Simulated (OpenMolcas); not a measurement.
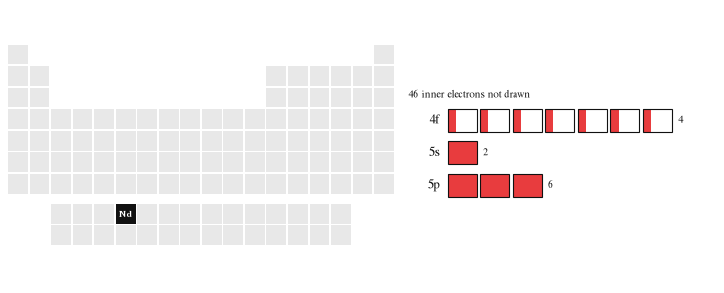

Figure 1. Left, the place of neodymium in the periodic table; right, the outer shells of the leading configuration of the lowest level: a box for each of the 2l + 1 orbitals, shaded by the share of the shell that is filled, with the electron count at the right.

**Nd²⁺: multiconfigurational calculation (part 1 of 2)**

System: Nd²⁺, among 8 point charges of −1 e at 2.72 Å, cube (Oh), whose field is part of the energies.
Method: state-averaged CASSCF, active space 4 electrons in the shell 4f, basis ANO-RCC-VDZP, DKH2 scalar Hamiltonian, spin-orbit coupling by RASSI with atomic mean-field integrals (OpenMolcas).

**The input**
```
&GATEWAY
Coord
1

Nd 0.0 0.0 0.0
Basis=ANO-RCC-VDZP
Group=XYZ
NoMove
AngMom=0.0 0.0 0.0
AMFI
XField
4 Angstrom 0
1.570393 1.570393 1.570393 -1.000000
1.570393 1.570393 -1.570393 -1.000000
1.570393 -1.570393 1.570393 -1.000000
1.570393 -1.570393 -1.570393 -1.000000
&SEWARD
&RASSCF
FileOrb=start.orb
Symmetry=1
Spin=5
nActEl=4 0 0
Inactive=15 12
Ras2=0 7
CIRoot=35 35 1
SDav=35
CIMx=300
Iter=120 100
PrWF=0.3
OrbListing=Nothing
MaxOrb=0
>>> COPY $Project.JobIph JOB001
&RASSCF
FileOrb=start.orb
Symmetry=1
Spin=3
nActEl=4 0 0
Inactive=15 12
Ras2=0 7
CIRoot=162 162 1
SDav=210
CIMx=300
Iter=120 100
PrWF=0.3
OrbListing=Nothing
MaxOrb=0
CIOnly
>>> COPY $Project.JobIph JOB002
&RASSCF
FileOrb=start.orb
Symmetry=1
Spin=1
nActEl=4 0 0
Inactive=15 12
Ras2=0 7
CIRoot=162 162 1
SDav=196
CIMx=300
Iter=120 100
PrWF=0.3
OrbListing=Nothing
MaxOrb=0
CIOnly
>>> COPY $Project.JobIph JOB003
&RASSI
NrOfJobIphs=3 33 106 31
1 2 3 4 5 6 7 8 9 10 11 12 13 14 15 16 17 18 19 20 21 22 23 24 25 26 27
28 29 30 31 32 33
1 2 3 4 5 6 7 8 9 10 11 12 13 14 15 16 17 18 19 20 21 22 23 24 25 26 27
28 29 30 31 32 33 34 35 36 37 38 39 40 41 42 43 44 45 46 47 48 49 50 51
52 53 54 55 56 57 58 59 60 61 62 63 64 65 66 67 68 69 70 71 72 73 74 75
76 77 78 79 80 81 82 83 84 85 86 87 88 89 90 91 92 93 94 95 96 97 98 99
100 101 102 103 104 105 106
1 2 3 4 5 6 7 8 9 10 11 12 13 14 15 16 17 18 19 20 21 22 23 24 25 26 27
28 29 30 31
IphNames
JOB001
JOB002
JOB003
EJob
SpinOrbit
DIPRint=1.0
SOCoupling=1000.0
Subsets=2
Property=9
'ANGMOM' 1 'ANGMOM' 2 'ANGMOM' 3 'MLTPL  1' 1 'MLTPL  1' 2 'MLTPL  1' 3
'AMFI' 1 'AMFI' 2 'AMFI' 3
SOProperty=3
'ANGMOM' 1 'ANGMOM' 2 'ANGMOM' 3
```

The file start.orb holds starting orbitals from an earlier step. A driver script formed the levels outside the program, from RASSI's spin-orbit matrix and the active-space energies, averaged over the components of each term or state.

Hardware: 1 thread of Intel Xeon (Granite Rapids), 192 GiB of memory available, shared host.

Run as:
```bash
OMP_NUM_THREADS=1 MOLCAS_MEM=2252 MOLCAS_PROJECT=a pymolcas a.inp > a.log  # once for each step of the input, in one work folder
```

**Log (extracts)**
```
--- SEWARD ---
Basis set label: ND.ANO-RCC...7S6P4D2F1G.

      Electronic valence basis set:
      ------------------
      Associated Effective Charge  60.000000 au
      Associated Actual Charge     60.000000 au
      Nuclear Model: Point charge

      Shell  nPrim  nBasis  Cartesian Spherical Contaminant
         s      25       7        X
         p      22       6        X
         d      15       4                 X
         f      11       2                 X
         g       4       1                 X
                  Relativistic Douglas-Kroll-Hess integrals:
                    - DKH order of Hamiltonian: 2
                    - DKH order of Properties : 0
                  Atomic mean-field integrals
--- RASSCF ---
Wave function specifications:
      -----------------------------

      Number of closed shell electrons          54
      Number of electrons in active shells       4
      Max number of holes in RAS1 space          0
      Max nr of electrons in RAS3 space          0
      Number of inactive orbitals               27
      Number of active orbitals                  7
      Number of secondary orbitals              34
      Spin quantum number                      2.0
      State symmetry                             1
Orbital specifications:
      -----------------------

      Symmetry species                           1   2
                                                ag  au
      Frozen orbitals                            0   0
      Inactive orbitals                         15  12
      Active orbitals                            0   7
      RAS1 orbitals                              0   0
      RAS2 orbitals                              0   7
      RAS3 orbitals                              0   0
      Secondary orbitals                        21  13
      Deleted orbitals                           0   0
      Number of basis functions                 36  32
      Number of CSFs                            35
      Number of root(s) required                35
      Iter CI   SX   CI       RASSCF       Energy    max ROT     max BLB   max BLB  Level Ln srch  Step   QN
          iter iter root      energy       change     param      element    value   shift minimum  type update
 Nr of preliminary CI iterations:   1
      Total energies have been shifted. Add                -9000.00 au
        1   1    8    0  -618.51102954    0.00E+00  -3.36E-02   14  27 1  4.28E-02*  0.78   0.00    SX    NO
        2   1    8    0  -618.51964634   -8.62E-03*  6.99E-03   14  27 1 -2.65E-02*  0.69   0.00    SX    NO
        3   1    7    0  -618.52053756   -8.91E-04* -3.83E-03   10  23 1  5.18E-03*  0.71   0.00    SX    NO
        4   1    7    0  -618.52066317   -1.26E-04*  1.15E-03   15  16 1  3.01E-03*  0.70   0.00    SX    NO
        5   1    7    0  -618.52068287   -1.97E-05*  8.36E-04   10  20 2  7.25E-04*  0.71   0.94    QN   YES
        6   1    6    0  -618.52068692   -4.05E-06*  4.67E-04   10  20 2  3.44E-04*  0.71   1.56    LS   YES
        7   1    6    0  -618.52068752   -5.98E-07*  1.36E-04   15  16 1 -1.40E-04*  0.71   1.00    QN   YES
        8   1    6    0  -618.52068760   -8.01E-08*  5.55E-05   15  16 1 -9.84E-05   0.71   1.34    QN   YES
        9   1    5    0  -618.52068761   -1.06E-08*  5.54E-06   15  16 1 -1.99E-05   0.71   1.12    QN   YES
       10   1    3    0  -618.52068761   -3.95E-10   8.63E-07   15  17 1  3.15E-06   0.71   1.16    QN   YES
      Convergence after 10 iterations
       11   1    3    0  -618.52068761   -1.64E-11   8.63E-07   15  16 1  8.88E-07   0.71   1.16    QN   YES
      Natural orbitals and occupation numbers for root  1
      sym 2:   0.806424   0.266574   0.688935   0.682108   0.259145   0.800376   0.496436
      Natural orbitals and occupation numbers for root  2
      sym 2:   0.402538   0.266574   0.410219   0.591053   0.925748   0.596246   0.807621
      Natural orbitals and occupation numbers for root  3
      sym 2:   0.891763   0.117160   0.941330   0.312110   0.722597   0.658695   0.356346
::    RASSCF root number  1 Total energy:  -9618.58191626
::    RASSCF root number  2 Total energy:  -9618.58191626
::    RASSCF root number  3 Total energy:  -9618.58188430
::    RASSCF root number  4 Total energy:  -9618.58188430
::    RASSCF root number  5 Total energy:  -9618.58188430
::    RASSCF root number  6 Total energy:  -9618.58117767
::    RASSCF root number  7 Total energy:  -9618.58110517
::    RASSCF root number  8 Total energy:  -9618.58110517
::    RASSCF root number  9 Total energy:  -9618.58110517
::    RASSCF root number 10 Total energy:  -9618.58099310
::    RASSCF root number 11 Total energy:  -9618.58099310
::    RASSCF root number 12 Total energy:  -9618.58099310
::    RASSCF root number 13 Total energy:  -9618.58085884
::    RASSCF root number 14 Total energy:  -9618.52104088
::    RASSCF root number 15 Total energy:  -9618.52104088
::    RASSCF root number 16 Total energy:  -9618.52104088
::    RASSCF root number 17 Total energy:  -9618.52072613
::    RASSCF root number 18 Total energy:  -9618.52064849
::    RASSCF root number 19 Total energy:  -9618.52064849
::    RASSCF root number 20 Total energy:  -9618.52064849
::    RASSCF root number 21 Total energy:  -9618.51973328
::    RASSCF root number 22 Total energy:  -9618.48687873
::    RASSCF root number 23 Total energy:  -9618.48687873
::    RASSCF root number 24 Total energy:  -9618.48687873
::    RASSCF root number 25 Total energy:  -9618.48570137
::    RASSCF root number 26 Total energy:  -9618.48570137
::    RASSCF root number 27 Total energy:  -9618.48555967
::    RASSCF root number 28 Total energy:  -9618.48555967
::    RASSCF root number 29 Total energy:  -9618.48555967
::    RASSCF root number 30 Total energy:  -9618.48533485
--- RASSCF ---
Wave function specifications:
      -----------------------------

      Number of closed shell electrons          54
      Number of electrons in active shells       4
      Max number of holes in RAS1 space          0
      Max nr of electrons in RAS3 space          0
      Number of inactive orbitals               27
      Number of active orbitals                  7
      Number of secondary orbitals              34
      Spin quantum number                      1.0
      State symmetry                             1
Orbital specifications:
      -----------------------

      Symmetry species                           1   2
                                                ag  au
      Frozen orbitals                            0   0
      Inactive orbitals                         15  12
      Active orbitals                            0   7
      RAS1 orbitals                              0   0
      RAS2 orbitals                              0   7
      RAS3 orbitals                              0   0
      Secondary orbitals                        21  13
      Deleted orbitals                           0   0
      Number of basis functions                 36  32
      Number of CSFs                           210
      Number of root(s) required               162
      Iter CI   SX   CI       RASSCF       Energy    max ROT     max BLB   max BLB  Level Ln srch  Step   QN
          iter iter root      energy       change     param      element    value   shift minimum  type update
 Nr of preliminary CI iterations:   1
        1   1    0    0 -9618.43869875    0.00E+00   0.00E+00   17  30 2 -7.18E-03*  0.00   0.00    SX    NO
      Natural orbitals and occupation numbers for root  1
      sym 2:   0.596755   0.579950   0.562512   0.559823   0.568517   0.569961   0.562483
      Natural orbitals and occupation numbers for root  2
      sym 2:   0.597881   0.558180   0.585349   0.560724   0.563348   0.571861   0.562656
      Natural orbitals and occupation numbers for root  3
      sym 2:   0.563796   0.557808   0.560828   0.586206   0.597817   0.562339   0.571207
::    RASSCF root number  1 Total energy:  -9618.50968919
::    RASSCF root number  2 Total energy:  -9618.50968919
::    RASSCF root number  3 Total energy:  -9618.50968919
::    RASSCF root number  4 Total energy:  -9618.50964791
::    RASSCF root number  5 Total energy:  -9618.50964791
::    RASSCF root number  6 Total energy:  -9618.50961787
::    RASSCF root number  7 Total energy:  -9618.50961787
::    RASSCF root number  8 Total energy:  -9618.50961787
::    RASSCF root number  9 Total energy:  -9618.50956396
::    RASSCF root number 10 Total energy:  -9618.50940422
::    RASSCF root number 11 Total energy:  -9618.50940422
::    RASSCF root number 12 Total energy:  -9618.50940422
::    RASSCF root number 13 Total energy:  -9618.50939402
::    RASSCF root number 14 Total energy:  -9618.50939402
::    RASSCF root number 15 Total energy:  -9618.50939402
::    RASSCF root number 16 Total energy:  -9618.49019214
::    RASSCF root number 17 Total energy:  -9618.49019214
::    RASSCF root number 18 Total energy:  -9618.49019214
::    RASSCF root number 19 Total energy:  -9618.48973401
::    RASSCF root number 20 Total energy:  -9618.48973401
::    RASSCF root number 21 Total energy:  -9618.48973401
::    RASSCF root number 22 Total energy:  -9618.48902528
::    RASSCF root number 23 Total energy:  -9618.48902528
::    RASSCF root number 24 Total energy:  -9618.48881515
::    RASSCF root number 25 Total energy:  -9618.48881515
::    RASSCF root number 26 Total energy:  -9618.48881515
::    RASSCF root number 27 Total energy:  -9618.48251364
::    RASSCF root number 28 Total energy:  -9618.48211129
::    RASSCF root number 29 Total energy:  -9618.48211129
::    RASSCF root number 30 Total energy:  -9618.48211129
--- RASSCF ---
Wave function specifications:
      -----------------------------

      Number of closed shell electrons          54
      Number of electrons in active shells       4
      Max number of holes in RAS1 space          0
      Max nr of electrons in RAS3 space          0
      Number of inactive orbitals               27
      Number of active orbitals                  7
      Number of secondary orbitals              34
      Spin quantum number                      0.0
      State symmetry                             1
Orbital specifications:
      -----------------------

      Symmetry species                           1   2
                                                ag  au
      Frozen orbitals                            0   0
      Inactive orbitals                         15  12
      Active orbitals                            0   7
      RAS1 orbitals                              0   0
      RAS2 orbitals                              0   7
      RAS3 orbitals                              0   0
      Secondary orbitals                        21  13
      Deleted orbitals                           0   0
      Number of basis functions                 36  32
      Number of CSFs                           196
      Number of root(s) required               162
      Iter CI   SX   CI       RASSCF       Energy    max ROT     max BLB   max BLB  Level Ln srch  Step   QN
          iter iter root      energy       change     param      element    value   shift minimum  type update
 Nr of preliminary CI iterations:   1
        1   1    0    0 -9618.37776828    0.00E+00   0.00E+00   17  30 2 -1.24E-02*  0.00   0.00    SX    NO
      Natural orbitals and occupation numbers for root  1
      sym 2:   0.813486   0.567132   0.823614   0.540494   0.256333   0.295666   0.703276
      Natural orbitals and occupation numbers for root  2
      sym 2:   0.342026   0.295666   0.856074   0.368482   0.653873   0.736784   0.747095
      Natural orbitals and occupation numbers for root  3
      sym 2:   0.822823   0.590029   0.823315   0.299664   0.191938   0.591138   0.681093
::    RASSCF root number  1 Total energy:  -9618.46587390
::    RASSCF root number  2 Total energy:  -9618.46587390
::    RASSCF root number  3 Total energy:  -9618.46585475
::    RASSCF root number  4 Total energy:  -9618.46585475
::    RASSCF root number  5 Total energy:  -9618.46585475
::    RASSCF root number  6 Total energy:  -9618.46562783
::    RASSCF root number  7 Total energy:  -9618.46557071
::    RASSCF root number  8 Total energy:  -9618.46557071
::    RASSCF root number  9 Total energy:  -9618.46557071
::    RASSCF root number 10 Total energy:  -9618.46551241
::    RASSCF root number 11 Total energy:  -9618.46551241
::    RASSCF root number 12 Total energy:  -9618.46551241
::    RASSCF root number 13 Total energy:  -9618.46541838
::    RASSCF root number 14 Total energy:  -9618.46541838
::    RASSCF root number 15 Total energy:  -9618.46529005
::    RASSCF root number 16 Total energy:  -9618.46529005
::    RASSCF root number 17 Total energy:  -9618.46529005
::    RASSCF root number 18 Total energy:  -9618.45245450
::    RASSCF root number 19 Total energy:  -9618.45245450
::    RASSCF root number 20 Total energy:  -9618.45245450
::    RASSCF root number 21 Total energy:  -9618.45241119
::    RASSCF root number 22 Total energy:  -9618.45241119
::    RASSCF root number 23 Total energy:  -9618.44344576
::    RASSCF root number 24 Total energy:  -9618.44296387
::    RASSCF root number 25 Total energy:  -9618.44296387
::    RASSCF root number 26 Total energy:  -9618.44296387
::    RASSCF root number 27 Total energy:  -9618.44262308
::    RASSCF root number 28 Total energy:  -9618.44262308
::    RASSCF root number 29 Total energy:  -9618.44111060
::    RASSCF root number 30 Total energy:  -9618.44111060
```

(Continued in part 2.) Outcome of the run: converged.
